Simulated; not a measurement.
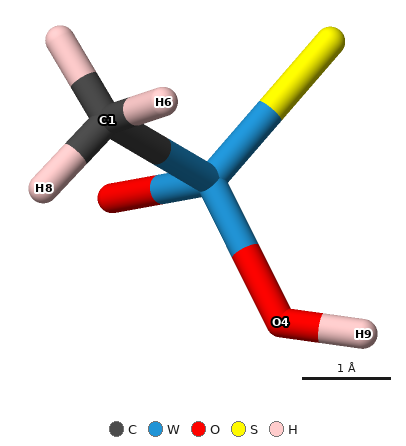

**Figure 1.** The starting structure (stick view, seen at a tilt; atoms are numbered from 1 in the order of the input). Sticks mark near contacts.

**CH4O2SW: molecular dynamics**

System: CH4O2SW, SMILES [CH3][W](=[O])([OH])=[S].
Method: RKS BLYP-d3bjatm/def2-SVP.

The geometry comes from this level: PBE0-D4/def2-TZVP. Figures and captions count atoms from 1; the log counts them from 0 in places.

### Output
```
Functional definition: BLYP
  name "BLYP"
  cite "Becke, Phys. Rev. A 38, 3098 (1988) doi:10.1103/PhysRevA.38.3098"
  cite "Lee, Yang & Parr, Phys. Rev. B 37, 785 (1988) doi:10.1103/PhysRevB.37.785"
  parameter beta = 0.0042
  parameter a = 0.04918
  parameter b = 0.132
  parameter c = 0.2533
  parameter d = 0.349
  exchange = b88_x(beta = beta)
  correlation = lyp_c(a = a, b = b, c = c, d = d)
1188 factors; their error is unknown
mean field evaluation 1: about -17831.7505 eV, gradient 1.0e2 eV
mean field evaluation 2: about -17588.4673 eV, gradient 3.0e2 eV
mean field evaluation 4: about -17850.4606 eV, gradient 3.6e1 eV
mean field evaluation 8: about -17852.8527 eV, gradient 4.5e0 eV
mean field evaluation 16: about -17852.8401 eV, gradient 1.6e-2 eV
mean field -17852.84011931 eV, -656.0797732949 hartree, gradient 1.9e-5 eV, S^2 0.000000; 0 other end points of the search recorded, 0 dependent functions left out
the calculation of the forces begins
reference -17852.84052724 eV, -656.0797882863 hartree; 28, 28 occupied and 84, 84 virtual orbitals, 1188 factors
md step     0: t =     0.00 fs  T =  1333.3 K  F+E_penalty+E_count = -17853.37032327 eV  E_kin = 1.551120 eV  (33 SCF iters)
these checks for a lower state are left out or cut short: starts, cluster_reference, orbital_swaps, neighbouring_geometries, increment
1188 factors; their error is unknown
mean field -17852.82708432 eV, -656.0792942678 hartree, gradient 8.9e-6 eV, S^2 0.000000; 0 other end points of the search recorded, 0 dependent functions left out
[... from here on the field's lines of each further geometry are left out, up to the last ...]
md step     1: t =     0.50 fs  T =  1250.3 K  F+E_penalty+E_count = -17853.35812996 eV  E_kin = 1.454551 eV  (34 SCF iters, 13 dispersion substeps)
md step     2: t =     1.00 fs  T =  1307.0 K  F+E_penalty+E_count = -17853.34340226 eV  E_kin = 1.520511 eV  (34 SCF iters, 13 dispersion substeps)
md step     3: t =     1.50 fs  T =  1310.2 K  F+E_penalty+E_count = -17853.32521819 eV  E_kin = 1.524154 eV  (34 SCF iters, 13 dispersion substeps)
md step     4: t =     2.00 fs  T =  1295.4 K  F+E_penalty+E_count = -17853.30112648 eV  E_kin = 1.507009 eV  (34 SCF iters, 13 dispersion substeps)
md step     5: t =     2.50 fs  T =  1249.3 K  F+E_penalty+E_count = -17853.27383151 eV  E_kin = 1.453344 eV  (34 SCF iters, 13 dispersion substeps)
md step     6: t =     3.00 fs  T =  1149.1 K  F+E_penalty+E_count = -17853.24776897 eV  E_kin = 1.336810 eV  (34 SCF iters, 13 dispersion substeps)
md step     7: t =     3.50 fs  T =  1090.3 K  F+E_penalty+E_count = -17853.21999624 eV  E_kin = 1.268435 eV  (34 SCF iters, 13 dispersion substeps)
md step     8: t =     4.00 fs  T =  1086.6 K  F+E_penalty+E_count = -17853.18853313 eV  E_kin = 1.264139 eV  (34 SCF iters, 13 dispersion substeps)
md step     9: t =     4.50 fs  T =  1079.0 K  F+E_penalty+E_count = -17853.15283138 eV  E_kin = 1.255198 eV  (34 SCF iters, 13 dispersion substeps)
md step    10: t =     5.00 fs  T =  1010.2 K  F+E_penalty+E_count = -17853.11504346 eV  E_kin = 1.175235 eV  (35 SCF iters, 13 dispersion substeps)
md step    11: t =     5.50 fs  T =  1008.5 K  F+E_penalty+E_count = -17853.07878194 eV  E_kin = 1.173224 eV  (34 SCF iters, 13 dispersion substeps)
md step    12: t =     6.00 fs  T =  1047.5 K  F+E_penalty+E_count = -17853.04559716 eV  E_kin = 1.218620 eV  (36 SCF iters, 13 dispersion substeps)
md step    13: t =     6.50 fs  T =  1113.2 K  F+E_penalty+E_count = -17853.01568413 eV  E_kin = 1.295058 eV  (36 SCF iters, 13 dispersion substeps)
md step    14: t =     7.00 fs  T =  1086.0 K  F+E_penalty+E_count = -17852.99562594 eV  E_kin = 1.263345 eV  (36 SCF iters, 13 dispersion substeps)
md step    15: t =     7.50 fs  T =  1055.6 K  F+E_penalty+E_count = -17852.98649370 eV  E_kin = 1.228017 eV  (34 SCF iters, 13 dispersion substeps)
md step    16: t =     8.00 fs  T =  1024.7 K  F+E_penalty+E_count = -17852.98523769 eV  E_kin = 1.192094 eV  (35 SCF iters, 13 dispersion substeps)
md step    17: t =     8.50 fs  T =   982.7 K  F+E_penalty+E_count = -17852.98678760 eV  E_kin = 1.143272 eV  (34 SCF iters, 13 dispersion substeps)
md step    18: t =     9.00 fs  T =   907.0 K  F+E_penalty+E_count = -17852.98253233 eV  E_kin = 1.055165 eV  (35 SCF iters, 13 dispersion substeps)
md step    19: t =     9.50 fs  T =   850.6 K  F+E_penalty+E_count = -17852.97489171 eV  E_kin = 0.989573 eV  (35 SCF iters, 13 dispersion substeps)
the calculation of the forces begins
reference -17852.42242548 eV, -656.0644233299 hartree; 28, 28 occupied and 84, 84 virtual orbitals, 1188 factors
1188 factors; their error is unknown
mean field evaluation 192: about -17558.5436 eV, gradient 3.0e2 eV
mean field -17852.42201918 eV, -656.0644083985 hartree, gradient 1.2e-5 eV, S^2 0.000000; 1 other end points of the search recorded, 0 dependent functions left out
the calculation of the forces begins
reference -17852.42242548 eV, -656.0644233299 hartree; 28, 28 occupied and 84, 84 virtual orbitals, 1188 factors
md step    20: t =    10.00 fs  T =   856.2 K  F+E_penalty+E_count = -17852.96454552 eV  E_kin = 0.996103 eV  (34 SCF iters, 13 dispersion substeps)
```

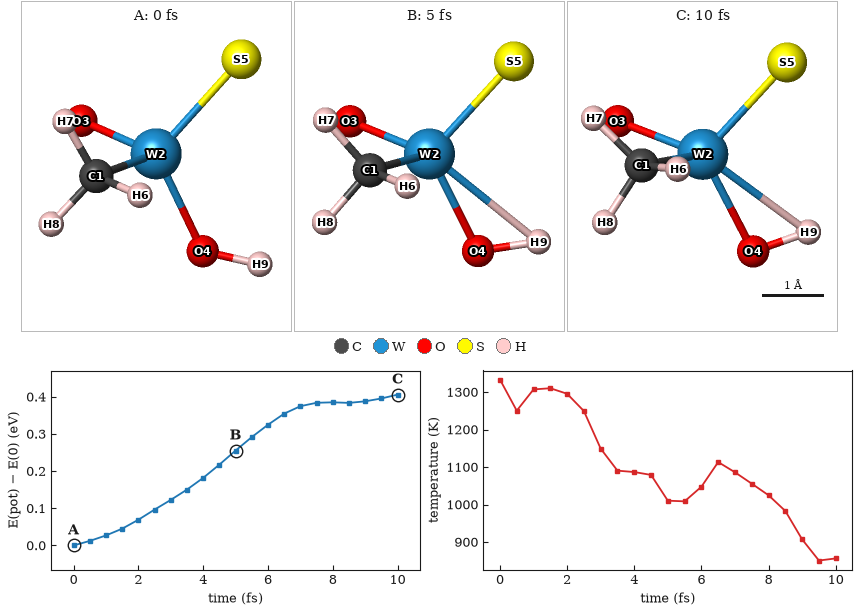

**Figure 2.** Frames of the molecular dynamics (ball-and-stick, seen at a tilt) above the curves, on which the letters mark them. The trajectory kept here has 21 frames over 10 fs. The temperature starts at 1333 K, ranges from 851 to 1333 K and averages 995 K over the second half. The potential energy ends 0.406 eV above its first value. After an unweighted best fit of the last frame on the first, the root-mean-square displacement is 0.25 Å.

```
Total energy: -17852.96495182 eV, -656.0843608052 hartree
Atom 0 at    -0.244436    -0.491927    -1.200053 Å, force    -0.506773    -1.543385    -0.246616 eV/Å
Atom 1 at     0.574458     0.252182     0.525014 Å, force     1.682989    -3.450806     0.672014 eV/Å
Atom 2 at     1.894345    -0.935461     0.651254 Å, force    -1.110832     1.495810     0.116206 eV/Å
Atom 3 at    -0.601748     0.298398     2.021666 Å, force    -0.017552    -0.234714    -0.027690 eV/Å
Atom 4 at     1.175329     2.166541    -0.098544 Å, force     0.912824     2.037296    -0.436377 eV/Å
Atom 5 at    -0.930824     0.145437    -1.746807 Å, force    -0.251653     0.421092    -0.533723 eV/Å
Atom 6 at     0.596251    -0.912383    -1.785762 Å, force    -0.025814     0.442421    -0.384163 eV/Å
Atom 7 at    -0.787698    -1.424325    -0.896759 Å, force    -0.125247     0.148659     0.112839 eV/Å
Atom 8 at    -0.519308     1.230759     2.275476 Å, force    -0.557941     0.683627     0.727509 eV/Å
Dipole moment:    -0.547168     0.150046    -0.052338 e Å
```

### Trajectory as extended XYZ (Å, eV, eV/Å), 11 of the 21 frames kept, from step=0 to step=20
```
9
Properties=species:S:1:pos:R:3:forces:R:3 step=0 time_fs=0.0 energy=-17853.37032 temperature=1333.3
C    -0.3788   -0.6042   -1.1529    0.0634   0.0286   0.0602
W     0.5788    0.2379    0.5185   -1.1027   0.1888  -0.3259
O     1.9030   -0.7854    0.7993    1.6151  -1.1877   0.2838
O    -0.6226    0.2452    1.9543   -0.3183  -0.5881   0.4570
S     1.2222    2.1717   -0.1095    0.4180   1.1441  -0.3861
H    -1.2309    0.0110   -1.4528   -0.4263   0.3044  -0.1562
H     0.3125   -0.6846   -1.9943    0.3305  -0.0503  -0.4420
H    -0.7237   -1.6086   -0.8853   -0.1670  -0.4868   0.1229
H    -1.0604    1.0169    2.3226   -0.4127   0.6469   0.3863
9
Properties=species:S:1:pos:R:3:forces:R:3 step=2 time_fs=1.0 energy=-17853.34340 temperature=1307.0
C    -0.3658   -0.5901   -1.1524    0.6096  -0.7049  -0.4836
W     0.5782    0.2383    0.5190   -1.0045  -0.0718  -0.2128
O     1.8987   -0.7975    0.7843    1.5441  -1.1102   0.2718
O    -0.6207    0.2512    1.9612   -0.2141  -0.7502   0.3654
S     1.2157    2.1678   -0.1075    0.4985   1.3279  -0.4125
H    -1.2097    0.0019   -1.4833   -0.6075   0.5525  -0.3396
H     0.3593   -0.7367   -1.9876   -0.1539   0.2088   0.0859
H    -0.7238   -1.5996   -0.8960   -0.1411  -0.3203   0.2188
H    -0.9892    1.0655    2.3024   -0.5313   0.8681   0.5066
9
Properties=species:S:1:pos:R:3:forces:R:3 step=4 time_fs=2.0 energy=-17853.30113 temperature=1295.4
C    -0.3503   -0.5771   -1.1512    0.6181  -1.1479  -1.1367
W     0.5775    0.2391    0.5195   -0.7795  -0.4376  -0.0905
O     1.8951   -0.8117    0.7695    1.3757  -0.9466   0.2489
O    -0.6172    0.2578    1.9674   -0.3683  -0.3791   0.5241
S     1.2091    2.1642   -0.1054    0.5866   1.5285  -0.4469
H    -1.1963    0.0022   -1.5188   -0.3488   0.4876  -0.3268
H     0.4051   -0.7801   -1.9809   -0.5877   0.4722   0.5250
H    -0.7290   -1.5912   -0.9112   -0.0785  -0.1336   0.2951
H    -0.9201    1.1169    2.2844   -0.4176   0.5565   0.4078
9
Properties=species:S:1:pos:R:3:forces:R:3 step=6 time_fs=3.0 energy=-17853.24777 temperature=1149.1
C    -0.3329   -0.5644   -1.1508    0.0605  -1.4219  -1.5380
W     0.5769    0.2400    0.5201   -0.5910  -0.7738   0.0644
O     1.8900   -0.8268    0.7545    1.2279  -0.7877   0.2351
O    -0.6142    0.2647    1.9742   -0.4984   0.1754   0.6883
S     1.2035    2.1611   -0.1034    0.6728   1.7081  -0.4789
H    -1.1849    0.0069   -1.5559    0.0657   0.3153  -0.1853
H     0.4334   -0.8149   -1.9650   -0.6415   0.6446   0.5681
H    -0.7374   -1.5828   -0.9297    0.0099   0.0845   0.3732
H    -0.8562    1.1645    2.2673   -0.3060   0.0555   0.2730
9
Properties=species:S:1:pos:R:3:forces:R:3 step=8 time_fs=4.0 energy=-17853.18853 temperature=1086.6
C    -0.3151   -0.5518   -1.1518   -0.7127  -1.6036  -1.6851
W     0.5763    0.2412    0.5207   -0.3643  -1.1512   0.2664
O     1.8864   -0.8421    0.7389    1.0154  -0.5695   0.2131
O    -0.6125    0.2694    1.9813   -0.5282   0.7248   0.7786
S     1.1987    2.1590   -0.1012    0.7497   1.8657  -0.5064
H    -1.1700    0.0184   -1.5889    0.4235   0.1484  -0.0208
H     0.4485   -0.8382   -1.9427   -0.4297   0.7001   0.3517
H    -0.7465   -1.5744   -0.9470    0.1086   0.3312   0.4326
H    -0.7962    1.2025    2.2552   -0.2623  -0.4459   0.1699
9
Properties=species:S:1:pos:R:3:forces:R:3 step=10 time_fs=5.0 energy=-17853.11504 temperature=1010.2
C    -0.2983   -0.5391   -1.1536   -1.5176  -1.6280  -1.6371
W     0.5760    0.2426    0.5213   -0.0586  -1.5438   0.4710
O     1.8849   -0.8580    0.7222    0.7264  -0.2887   0.1850
O    -0.6099    0.2739    1.9881   -0.5179   1.3000   0.8648
S     1.1947    2.1575   -0.1004    0.8130   1.9915  -0.5265
H    -1.1528    0.0315   -1.6203    0.7201   0.0212   0.1146
H     0.4635   -0.8565   -1.9094   -0.0918   0.6585  -0.0260
H    -0.7584   -1.5594   -0.9590    0.1832   0.4738   0.4866
H    -0.7426    1.2349    2.2487   -0.2569  -0.9845   0.0676
9
Properties=species:S:1:pos:R:3:forces:R:3 step=12 time_fs=6.0 energy=-17853.04560 temperature=1047.5
C    -0.2832   -0.5289   -1.1583   -2.1391  -1.5732  -1.3720
W     0.5759    0.2445    0.5218    0.2832  -2.0313   0.6779
O     1.8853   -0.8756    0.7067    0.3345   0.0871   0.1463
O    -0.6089    0.2794    1.9953   -0.3903   1.5857   0.8101
S     1.1907    2.1567   -0.0994    0.8694   2.1003  -0.5439
H    -1.1295    0.0410   -1.6518    0.8537  -0.0220   0.1705
H     0.4817   -0.8718   -1.8722    0.2862   0.5328  -0.4440
H    -0.7678   -1.5426   -0.9611    0.2328   0.5556   0.4984
H    -0.6917    1.2576    2.2435   -0.3304  -1.2350   0.0568
9
Properties=species:S:1:pos:R:3:forces:R:3 step=14 time_fs=7.0 energy=-17852.99563 temperature=1086.0
C    -0.2708   -0.5184   -1.1689   -2.4384  -1.4867  -0.8400
W     0.5755    0.2464    0.5224    0.6267  -2.5095   0.7890
O     1.8862   -0.8939    0.6907   -0.0866   0.4955   0.1129
O    -0.6083    0.2852    2.0038   -0.2091   1.6232   0.6604
S     1.1865    2.1581   -0.0981    0.9008   2.1362  -0.5358
H    -1.0964    0.0576   -1.6771    0.7689   0.0059   0.0854
H     0.5001   -0.8867   -1.8373    0.6625   0.3763  -0.8427
H    -0.7715   -1.5233   -0.9553    0.2138   0.5993   0.4581
H    -0.6408    1.2706    2.2413   -0.4386  -1.2402   0.1126
9
Properties=species:S:1:pos:R:3:forces:R:3 step=16 time_fs=8.0 energy=-17852.98524 temperature=1024.7
C    -0.2604   -0.5085   -1.1807   -2.0371  -1.5419  -0.4167
W     0.5751    0.2484    0.5232    0.9889  -2.8953   0.8041
O     1.8886   -0.9099    0.6756   -0.4811   0.8784   0.0987
O    -0.6068    0.2908    2.0118   -0.0563   1.2336   0.4467
S     1.1819    2.1613   -0.0978    0.9070   2.1077  -0.5054
H    -1.0457    0.0799   -1.6991    0.3944   0.1776  -0.1624
H     0.5262   -0.9024   -1.8117    0.7062   0.3320  -0.9059
H    -0.7722   -1.4978   -0.9432    0.1145   0.5325   0.3833
H    -0.5952    1.2667    2.2472   -0.5363  -0.8247   0.2577
9
Properties=species:S:1:pos:R:3:forces:R:3 step=18 time_fs=9.0 energy=-17852.98253 temperature=907.0
C    -0.2517   -0.4991   -1.1913   -1.2306  -1.6707  -0.1727
W     0.5748    0.2503    0.5241    1.3296  -3.1941   0.7507
O     1.8911   -0.9231    0.6623   -0.8022   1.1923   0.1049
O    -0.6047    0.2955    2.0173    0.0060   0.5278   0.2104
S     1.1780    2.1640   -0.0977    0.9117   2.0787  -0.4730
H    -0.9842    0.1099   -1.7221   -0.0718   0.4018  -0.4491
H     0.5584   -0.9118   -1.7951    0.4461   0.3700  -0.7077
H    -0.7769   -1.4644   -0.9225   -0.0071   0.3898   0.2566
H    -0.5545    1.2510    2.2581   -0.5817  -0.0955   0.4799
9
Properties=species:S:1:pos:R:3:forces:R:3 step=20 time_fs=10.0 energy=-17852.96455 temperature=856.2
C    -0.2444   -0.4919   -1.2001   -0.5068  -1.5434  -0.2466
W     0.5745    0.2522    0.5250    1.6830  -3.4508   0.6720
O     1.8943   -0.9355    0.6513   -1.1108   1.4958   0.1162
O    -0.6017    0.2984    2.0217   -0.0176  -0.2347  -0.0277
S     1.1753    2.1665   -0.0985    0.9128   2.0373  -0.4364
H    -0.9308    0.1454   -1.7468   -0.2517   0.4211  -0.5337
H     0.5963   -0.9124   -1.7858   -0.0258   0.4424  -0.3842
H    -0.7877   -1.4243   -0.8968   -0.1252   0.1487   0.1128
H    -0.5193    1.2308    2.2755   -0.5579   0.6836   0.7275
```

This output came from the following input.

### The input
```yaml
crystal:
  periodic: [false, false, false]
  atoms:
    - {symbol: C, position_ang: [-0.378842, -0.604179, -1.152862]}
    - {symbol: W, position_ang: [0.578812, 0.237914, 0.518500]}
    - {symbol: O, position_ang: [1.902967, -0.785407, 0.799286]}
    - {symbol: O, position_ang: [-0.622565, 0.245213, 1.954328]}
    - {symbol: S, position_ang: [1.222239, 2.171749, -0.109451]}
    - {symbol: H, position_ang: [-1.230904, 0.010968, -1.452783]}
    - {symbol: H, position_ang: [0.312467, -0.684585, -1.994298]}
    - {symbol: H, position_ang: [-0.723746, -1.608570, -0.885325]}
    - {symbol: H, position_ang: [-1.060438, 1.016896, 2.322604]}
basis:
  gaussian: {orbitals: def2-SVP}
hamiltonian: {xc: {name: BLYP}, dispersion: d3bjatm}
md: {timestep: 0.5 fs, n_steps: 20, ensemble: nvt_langevin, temperature: 1500, initial_velocities: maxwell_boltzmann, friction: 0.01, seed: 400}
```

Launched with:
```bash
dft run in.yaml --threads 4 --pin off --events-out ev --progress --plain --max-ram 10444MiB
```

### Summary

```csv
quantity,value
outcome,finished
mean temperature over the second half,995 K
trajectory,"20 steps, 10 fs"
ensemble,nvt_langevin
temperature in the input,1500 K
time step,0.5 fs
potential energy (last step),−17852.9650 eV
mean-field energy (last step),−17852.4224 eV
dispersion energy (last step),−0.5425 eV
SCF solution under orbital rotations (last step),stable
largest force (length of the vector) (last step),3.898 eV/Å
dipole moment (last step),2.74 D
hardware,"4 threads of Arm Neoverse V1, 23 GiB of memory available, shared host"
wall time,31 s (CPU time 1.9 min)
peak memory,0.44 GiB
```

### Remarks

So short a trajectory is not equilibrated. The logged temperature at the start can lie below the typed one, since it is counted over all degrees of freedom. The mean temperature stays far from the 1500 K of the thermostat over the second half: the run isn't equilibrated.
